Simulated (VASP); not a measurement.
# Ti2O3 (Tistarite): the relaxed cell at several levels, part 2 of 4

Aim: relax Ti2O3 (Tistarite) at several levels and hold each cell against experiment. The start is a cell from a database of measured crystal structures.

VASP 6.6.1, plane waves and PAW; the level of theory is named at each step.

Still holding for the runs below: This run has no spin polarisation, although Ti can carry a moment. The k-mesh is coarse for a metal.

So far. Step 2 (Relaxation with LDA): It ends with a largest force of 0.010 eV/Å and a pressure of 0.02 GPa. The volume lies -4.7 % from that of the database's start, which holds the thermal and zero-point expansion of its experiment. LDA is known to overbind. The conventional cell has a = 4.997 and c = 13.795 Å.

The database entry behind the starting cell differs from later determinations by our own check (about 0.2 % off), so it need not match the best structure at ambient conditions.

### 3. Relaxation with PBEsol

This step: PBEsol, no spin polarisation; plane waves and PAW (Ti_sv, O) (VASP 6.6.1).

PBEsol restores the gradient expansion of exchange and is tuned for the cells of solids.

INCAR

```
SYSTEM = Ti2O3
PREC = Accurate
ENCUT = 560
EDIFF = 1E-06
NELM = 100
ISMEAR = -1
SIGMA = 0.05
LREAL = .FALSE.
ALGO = Normal
GGA = PS
NBANDS = 52
LASPH = .TRUE.
LORBIT = 11
LWAVE = .FALSE.
LCHARG = .FALSE.
KPAR = 8
IBRION = 2
NSW = 60
ISIF = 3
EDIFFG = -0.01
```

POSCAR

```
Ti2O3
1.0
    2.5745000000      1.4863882680      4.5473333333
   -2.5745000000      1.4863882680      4.5473333333
    0.0000000000     -2.9727765361      4.5473333333
Ti O
4 6
Direct
    0.3450000000      0.3450000000      0.3450000000
    0.1550000000      0.1550000000      0.1550000000
    0.6550000000      0.6550000000      0.6550000000
    0.8450000000      0.8450000000      0.8450000000
    0.5670000000      0.9330000000      0.2500000000
    0.2500000000      0.5670000000      0.9330000000
    0.9330000000      0.2500000000      0.5670000000
    0.4330000000      0.0670000000      0.7500000000
    0.7500000000      0.4330000000      0.0670000000
    0.0670000000      0.7500000000      0.4330000000
```

KPOINTS

```
Automatic mesh
0
Gamma
5 5 5
0 0 0
```

PAW data sets: Ti_sv and O (PBE family, release 64).

Command:

```bash
$ mpirun -np 8 vasp_std
```

The log of the run:

```text
[banner, memory and clock lines left out]
running    8 mpi-ranks, on    1 nodes
 distrk:  each k-point on    1 cores,    8 groups
 distr:  one band on    1 cores,    1 groups

 POSCAR found type information on POSCAR TiO
 POSCAR found :  2 types and      10 ions
 [... a notice as in an earlier step ...]

 [... a notice as in an earlier step ...]

 LDA part: xc-table for (Slater+PW92), standard interpolation
 POSCAR, INCAR and KPOINTS ok, starting setup
 FFT: planning ... GRIDC
 FFT: planning ... GRID_SOFT
 FFT: planning ... GRID
 WAVECAR not read
 entering main loop
       N       E                     dE             d eps       ncg     rms          rms(c)
DAV:   1     0.135367573320E+04    0.13537E+04   -0.43971E+04  2016   0.208E+03
DAV:   2     0.153657438682E+03   -0.12000E+04   -0.11545E+04  1976   0.632E+02
DAV:   3    -0.925710576747E+02   -0.24623E+03   -0.24085E+03  2608   0.246E+02
DAV:   4    -0.113154985416E+03   -0.20584E+02   -0.20243E+02  2936   0.730E+01
DAV:   5    -0.114413276749E+03   -0.12583E+01   -0.12522E+01  3160   0.150E+01    0.350E+01
DAV:   6    -0.947646214164E+02    0.19649E+02   -0.13300E+02  2884   0.765E+01    0.136E+01
DAV:   7    -0.945425394152E+02    0.22208E+00   -0.13233E+01  2808   0.191E+01    0.843E+00
DAV:   8    -0.944779990376E+02    0.64540E-01   -0.14033E+00  2668   0.797E+00    0.140E+00
DAV:   9    -0.944679718979E+02    0.10027E-01   -0.23798E-01  2636   0.356E+00    0.111E+00
DAV:  10    -0.944758109180E+02   -0.78390E-02   -0.33155E-02  2680   0.125E+00    0.253E-01
DAV:  11    -0.944748804240E+02    0.93049E-03   -0.60801E-03  2544   0.596E-01    0.774E-02
DAV:  12    -0.944749254580E+02   -0.45034E-04   -0.75099E-04  2908   0.152E-01    0.362E-02
DAV:  13    -0.944749196845E+02    0.57734E-05   -0.70432E-05  2808   0.421E-02    0.164E-02
DAV:  14    -0.944749192293E+02    0.45525E-06   -0.14333E-05  2372   0.240E-02    0.504E-03
DAV:  15    -0.944749195273E+02   -0.29801E-06   -0.57127E-06  2120   0.149E-02
   1 F= -.94474920E+02 E0= -.94461264E+02  d E =-.944749E+02
 curvature:   0.00 expect dE= 0.000E+00 dE for cont linesearch  0.000E+00
 trial: gam= 0.00000 g(F)=  0.242E-01 g(S)=  0.273E+00 ort = 0.000E+00 (trialstep = 0.100E+01)
 search vector abs. value=  0.298E+00
 bond charge predicted
       N       E                     dE             d eps       ncg     rms          rms(c)
DAV:   1    -0.964279325947E+02   -0.19530E+01   -0.70612E+01  2576   0.693E+01    0.126E+01
DAV:   2    -0.948232735290E+02    0.16047E+01   -0.71191E+00  2424   0.186E+01    0.551E+00
DAV:   3    -0.944545627721E+02    0.36871E+00   -0.29719E+00  2304   0.980E+00    0.169E+00
DAV:   4    -0.944772962485E+02   -0.22733E-01   -0.56843E-01  2660   0.356E+00    0.842E-01
DAV:   5    -0.944859172182E+02   -0.86210E-02   -0.15635E-02  2972   0.801E-01    0.549E-01
DAV:   6    -0.945060928187E+02   -0.20176E-01   -0.49015E-02  2568   0.927E-01    0.492E-01
DAV:   7    -0.945091298328E+02   -0.30370E-02   -0.23712E-02  2724   0.774E-01    0.105E-01
DAV:   8    -0.945093657771E+02   -0.23594E-03   -0.10694E-03  2968   0.181E-01    0.237E-02
DAV:   9    -0.945093981717E+02   -0.32395E-04   -0.14276E-04  2716   0.545E-02    0.199E-02
DAV:  10    -0.945093979938E+02    0.17794E-06   -0.20013E-05  2344   0.283E-02    0.229E-03
DAV:  11    -0.945093976445E+02    0.34921E-06   -0.32571E-07  1160   0.394E-03
   2 F= -.94509398E+02 E0= -.94494123E+02  d E =-.344781E-01
[...]
3 F= -.94561455E+02 E0= -.94546791E+02  d E =-.865350E-01
[...]
4 F= -.94594055E+02 E0= -.94577514E+02  d E =-.326005E-01
[...]
5 F= -.94601180E+02 E0= -.94583471E+02  d E =-.397250E-01
[...]
6 F= -.94601235E+02 E0= -.94583623E+02  d E =-.397808E-01
 curvature:  -0.91 expect dE=-0.185E-02 dE for cont linesearch -0.409E-06
 trial: gam= 0.04587 g(F)=  0.192E-02 g(S)=  0.115E-03 ort =-0.162E-03 (trialstep = 0.105E+01)
 search vector abs. value=  0.214E-02
 bond charge predicted
       N       E                     dE             d eps       ncg     rms          rms(c)
DAV:   1    -0.945985792719E+02    0.26560E-02   -0.60016E-01  2212   0.676E+00    0.145E-01
DAV:   2    -0.946025184609E+02   -0.39392E-02   -0.42301E-02  2128   0.117E+00    0.900E-02
DAV:   3    -0.946025077935E+02    0.10667E-04   -0.17316E-03  2872   0.222E-01    0.545E-02
DAV:   4    -0.946024265309E+02    0.81263E-04   -0.28032E-04  2428   0.111E-01    0.139E-02
DAV:   5    -0.946024325959E+02   -0.60650E-05   -0.80774E-05  2752   0.502E-02    0.907E-03
DAV:   6    -0.946024328242E+02   -0.22831E-06   -0.14294E-06  1492   0.796E-03
   7 F= -.94602433E+02 E0= -.94584960E+02  d E =-.119745E-02
 trial-energy change:   -0.001197  1 .order   -0.001199   -0.002121   -0.000276
 step:   1.2053(harm=  1.2053)  dis= 0.00412  next Energy=   -94.602455 (dE=-0.122E-02)
 reached required accuracy - stopping structural energy minimisation
```

Elapsed: 2.3 min, on 8 MPI ranks of AMD EPYC 7R43, shared host; peak memory 2.6 GiB; 18 min of CPU time.

OUTCAR, selected parts (step 3):

```text
 Found     19 irreducible k-points:

   NELECT =      84.0000    total number of electrons

 E-fermi :   8.9248

 k-point     1 :       0.0000    0.0000    0.0000
  band No.  band energies     occupation
    ...
     39       4.8228      2.00000
     40       4.8416      2.00000
     41       8.0997      2.00000
     42       8.8544      1.60697
     43       8.8544      1.60697
     44       9.3943      0.00017
     45       9.3943      0.00017
     46       9.4234      0.00009
     47       9.4234      0.00009
     48       9.5209      0.00001
    ...

 k-point     2 :       0.2000    0.0000   -0.0000
  band No.  band energies     occupation
    ...
     38       4.2422      2.00000
     39       4.6186      2.00000
     40       4.6976      2.00000
     41       8.1663      2.00000
     42       8.6097      1.99634
     43       9.0109      0.30346
     44       9.3224      0.00070
     45       9.4950      0.00002
     46       9.5001      0.00002
     47       9.6556      0.00000
    ...

  Total        0.0618081      0.0618081      0.0042976      0.0000000     -0.0000000      0.0000000
  in kB        0.9713214      0.9713214      0.0675379      0.0000000     -0.0000000      0.0000000
  external PRESSURE =       0.6700602 kB  Pullay stress =       0.0000000 kB

  energy-cutoff  :      560.00
  volume of cell :      101.95
      direct lattice vectors                 reciprocal lattice vectors
     2.520271782  1.455079591  4.633484676     0.198391302  0.114541272  0.071940096
    -2.520271782  1.455079591  4.633484676    -0.198391302  0.114541272  0.071940096
    -0.000000000 -2.910159183  4.633484676     0.000000000 -0.229082543  0.071940096

 POSITION                                       TOTAL-FORCE (eV/Angst)
 -----------------------------------------------------------------------------------
     -0.00000     -0.00000      4.80373        -0.000000      0.000000     -0.004254
     -0.00000     -0.00000      2.14650        -0.000000     -0.000000      0.004254
     -0.00000     -0.00000      9.09672        -0.000000     -0.000000      0.004254
     -0.00000     -0.00000     11.75396        -0.000000      0.000000     -0.004254
     -0.94770      1.45508      8.10860        -0.009381      0.000000     -0.000000
     -0.78629     -1.54827      8.10860         0.004691     -0.008124      0.000000
      1.73398      0.09319      8.10860         0.004691      0.008124     -0.000000
      0.94770     -1.45508      5.79186         0.009381      0.000000     -0.000000
      0.78629      1.54827      5.79186        -0.004691      0.008124     -0.000000
     -1.73398     -0.09319      5.79186        -0.004691     -0.008124      0.000000
 -----------------------------------------------------------------------------------
    total drift:                                0.000000      0.000000     -0.000000

  FREE ENERGIE OF THE ION-ELECTRON SYSTEM (eV)
  ---------------------------------------------------
  free  energy   TOTEN  =       -94.6024328242 eV

  energy  without entropy=      -94.5674873170  energy(sigma->0) =      -94.58496007

 total charge
# of ion       s       p       d       tot
------------------------------------------
    1        2.188   6.228   1.926  10.341
    2        2.188   6.228   1.926  10.341
    3        2.188   6.228   1.926  10.341
    4        2.188   6.228   1.926  10.341
    5        1.555   3.501   0.000   5.056
    6        1.555   3.501   0.000   5.056
    7        1.555   3.501   0.000   5.056
    8        1.555   3.501   0.000   5.056
    9        1.555   3.501   0.000   5.056
   10        1.555   3.501   0.000   5.056
--------------------------------------------------
tot         18.079  45.917   7.702  71.699

[... 9 parts as in an earlier step ...]

[... 5 further parts left out ...]
```

The PAW data sets were made with PBE, which is usual practice but a small mismatch for other functionals.

Step by step:

```csv
step,energy less that of the first step (eV),largest force (eV/Å),pressure (GPa),volume (Å³)
1,0.0000,0.2819,-5.88,104.41
2,-0.0345,0.1323,7.96,98.71
3,-0.0865,0.1414,1.53,101.14
4,-0.1191,0.0962,0.65,101.59
5,-0.1263,0.0698,-0.02,101.93
6,-0.1263,0.0641,0.03,101.90
7,-0.1275,0.0094,0.07,101.95
```

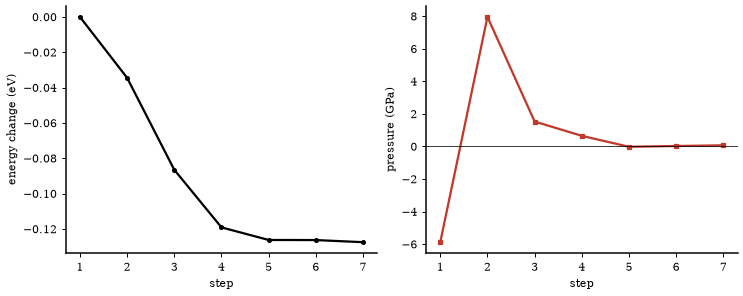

Energy and pressure along the relaxation.

```
conventional cell, symmetrised  before   after  change
                         a (Å)   5.149   5.041  -2.1 %
                         b (Å)   5.149   5.041  -2.1 %
                         c (Å)  13.642  13.900  +1.9 %
              volume (Å³/atom)   10.44   10.20  -2.4 %
```

The atoms that moved most (Å, as changes of fractional coordinates times the final cell):

```
atom      dx      dy      dz  length
  O8   0.025   0.000   0.000   0.025
  O5  -0.025   0.000   0.000   0.025
  O7   0.013   0.022   0.000   0.025
  O6   0.013  -0.022   0.000   0.025
 O10  -0.013  -0.022   0.000   0.025
  O9  -0.013   0.022   0.000   0.025
 Ti3   0.000   0.000  -0.008   0.008
 Ti4   0.000   0.000   0.008   0.008
```

The relaxed structure:

```
Ti O
1.0
     2.52027    1.45508    4.63348
    -2.52027    1.45508    4.63348
     0.00000   -2.91016    4.63348
Ti O
4 6
Direct
  0.34558 0.34558 0.34558
  0.15442 0.15442 0.15442
  0.65442 0.65442 0.65442
  0.84558 0.84558 0.84558
  0.56199 0.93801 0.25000
  0.25000 0.56199 0.93801
  0.93801 0.25000 0.56199
  0.43801 0.06199 0.75000
  0.75000 0.43801 0.06199
  0.06199 0.75000 0.43801
```

This step gave:

```
free energy (TOTEN)             : -94.6024 eV
energy at zero smearing         : -94.5850 eV
Fermi energy                    : 8.925 eV
pressure                        : 0.06701 GPa
SCF cycles over all ionic steps : 63
```

It ends at 10.20 Å³/atom, -2.4 % from the start, with 0.07 GPa left. The conventional cell has a = 5.041 and c = 13.900 Å.

### 4. Relaxation with r2SCAN

This step: r2SCAN, no spin polarisation; plane waves and PAW (Ti_sv, O) (VASP 6.6.1).

r2SCAN adds the kinetic-energy density, costs more than a GGA and is run with LASPH.

INCAR: that of step 3 with these lines changed.

```diff
@@ -9,5 +9,5 @@
 ALGO = Normal
-GGA = PS
+METAGGA = R2SCAN
+LASPH = .TRUE.
 NBANDS = 52
-LASPH = .TRUE.
 LORBIT = 11
```

POSCAR is that of step 3.

KPOINTS is that of step 3.

Command:

```bash
$ mpirun -np 8 vasp_std
```

The log of the run:

```text
[banner, memory and clock lines left out]
running    8 mpi-ranks, on    1 nodes
[...]
[... a notice as in an earlier step ...]

 [... a notice as in an earlier step ...]

 LDA part: xc-table for (None), standard interpolation
 POSCAR, INCAR and KPOINTS ok, starting setup
[...]
entering main loop
       N       E                     dE             d eps       ncg     rms          rms(c)
DAV:   1     0.136428076974E+04    0.13643E+04   -0.44825E+04  2016   0.212E+03
DAV:   2     0.113009990268E+03   -0.12513E+04   -0.12051E+04  1976   0.651E+02
DAV:   3    -0.141674587640E+03   -0.25468E+03   -0.24941E+03  2596   0.256E+02
DAV:   4    -0.164026763986E+03   -0.22352E+02   -0.21971E+02  3080   0.764E+01
[...]
DAV:  14    -0.119384604436E+03    0.24759E-05   -0.53852E-05  2760   0.423E-02    0.962E-03
DAV:  15    -0.119384607036E+03   -0.26005E-05   -0.21504E-06  1724   0.109E-02    0.413E-03
DAV:  16    -0.119384606510E+03    0.52609E-06   -0.10453E-06  1156   0.608E-03
   1 F= -.11938461E+03 E0= -.11937508E+03  d E =-.119385E+03
[... from here on, the cycles between the ionic steps are left out ...]
   2 F= -.11939420E+03 E0= -.11938438E+03  d E =-.959079E-02
   3 F= -.11939971E+03 E0= -.11939001E+03  d E =-.151037E-01
   4 F= -.11940877E+03 E0= -.11939821E+03  d E =-.906329E-02
   5 F= -.11941035E+03 E0= -.11939909E+03  d E =-.106386E-01
   6 F= -.11941037E+03 E0= -.11939917E+03  d E =-.106554E-01
   7 F= -.11941083E+03 E0= -.11939914E+03  d E =-.468829E-03
   8 F= -.11941084E+03 E0= -.11939884E+03  d E =-.472608E-03
   9 F= -.11941086E+03 E0= -.11939898E+03  d E =-.495507E-03
[...]
reached required accuracy - stopping structural energy minimisation
```

Wall time 9.6 min (8 MPI ranks); peak memory 2.6 GiB; 74 min of CPU time.

From OUTCAR (step 4):

```text
  Total       -0.0882959     -0.0882959     -0.0594302      0.0000000      0.0000000     -0.0000000
  in kB       -1.3633971     -1.3633971     -0.9176749      0.0000000      0.0000000     -0.0000000
  external PRESSURE =      -1.2148231 kB  Pullay stress =       0.0000000 kB

 POSITION                                       TOTAL-FORCE (eV/Angst)
 -----------------------------------------------------------------------------------
      0.00000     -0.00000      4.75620        -0.000000      0.000000     -0.004529
      0.00000     -0.00000      2.14775         0.000000     -0.000000      0.004529
      0.00000     -0.00000      9.05170         0.000000     -0.000000      0.004529
      0.00000     -0.00000     11.66015        -0.000000      0.000000     -0.004529
     -0.94654      1.47284      8.05461        -0.004126     -0.000000     -0.000000
     -0.80224     -1.55615      8.05461         0.002063     -0.003573      0.000000
      1.74879      0.08331      8.05461         0.002063      0.003573     -0.000000
      0.94654     -1.47284      5.75329         0.004126     -0.000000     -0.000000
      0.80224      1.55615      5.75329        -0.002063      0.003573     -0.000000
     -1.74879     -0.08331      5.75329        -0.002063     -0.003573      0.000000
 -----------------------------------------------------------------------------------
    total drift:                               -0.000000     -0.000000     -0.000000

  FREE ENERGIE OF THE ION-ELECTRON SYSTEM (eV)
  ---------------------------------------------------
  free  energy   TOTEN  =      -119.4108611415 eV

  energy  without entropy=     -119.3870914087  energy(sigma->0) =     -119.39897628

[... 2 parts as in an earlier step ...]

[... 2 further parts left out ...]
[key lines of the parts left out:]
E-fermi :   8.9531
```

The steps of the relaxation:

```csv
step,energy less that of the first step (eV),largest force (eV/Å),pressure (GPa),volume (Å³)
1,0.0000,0.1784,-2.04,104.41
2,-0.0096,0.0157,2.92,102.41
3,-0.0151,0.0764,1.01,103.15
4,-0.0242,0.0110,0.42,103.52
5,-0.0257,0.0374,-0.04,103.77
6,-0.0258,0.0345,-0.01,103.75
7,-0.0262,0.0107,-0.09,103.76
8,-0.0262,0.0081,-0.14,103.76
9,-0.0263,0.0045,-0.12,103.76
```

```csv
"conventional cell, symmetrised",before,after,change
a (Å),5.149,5.102,-0.9 %
b (Å),5.149,5.102,-0.9 %
c (Å),13.642,13.808,+1.2 %
volume (Å³/atom),10.44,10.38,-0.6 %
```

The atoms that moved most (Å, as changes of fractional coordinates times the final cell):

```csv
atom,dx,dy,dz,length
O10,-0.006,-0.011,0.000,0.013
O9,-0.006,0.011,0.000,0.013
O7,0.006,0.011,0.000,0.013
O6,0.006,-0.011,0.000,0.013
O8,0.013,0.000,0.000,0.013
O5,-0.013,0.000,0.000,0.013
Ti4,0.000,0.000,-0.008,0.008
Ti3,0.000,0.000,0.008,0.008
```

The relaxed structure:

```
Ti O
1.0
     2.55103    1.47284    4.60263
    -2.55103    1.47284    4.60263
     0.00000   -2.94568    4.60263
Ti O
4 6
Cartesian
  0.0000 0.0000 4.7562
  0.0000 0.0000 2.1477
  0.0000 0.0000 9.0517
  0.0000 0.0000 11.6601
  -0.9465 1.4728 8.0546
  -0.8022 -1.5562 8.0546
  1.7488 0.0833 8.0546
  0.9465 -1.4728 5.7533
  0.8022 1.5562 5.7533
  -1.7488 -0.0833 5.7533
```

It ends at 10.38 Å³/atom, -0.6 % from the start, with -0.12 GPa left. The conventional cell has a = 5.102 and c = 13.808 Å.

(Part 2 of 4 ends here.)

[Lines on the potential files, build, host, timing and source positions are cut from VASP's logs without a mark.]

[Logs are printed without paths, hosts, clocks, repeated set-up lines and the standing remarks that a program may print on its own settings, such as how far it seeks lower states.]

[Hosts, paths, dates, database ids (printed as entryN), source tags and the programs' standing remarks are cut or masked in the printed files.]

[A measured line is paired with the nearest computed mode of its activity, which favours agreement.]

[In band tables of VASP the shares of atoms and orbitals are scaled to a sum of 1 inside the atoms' spheres.]
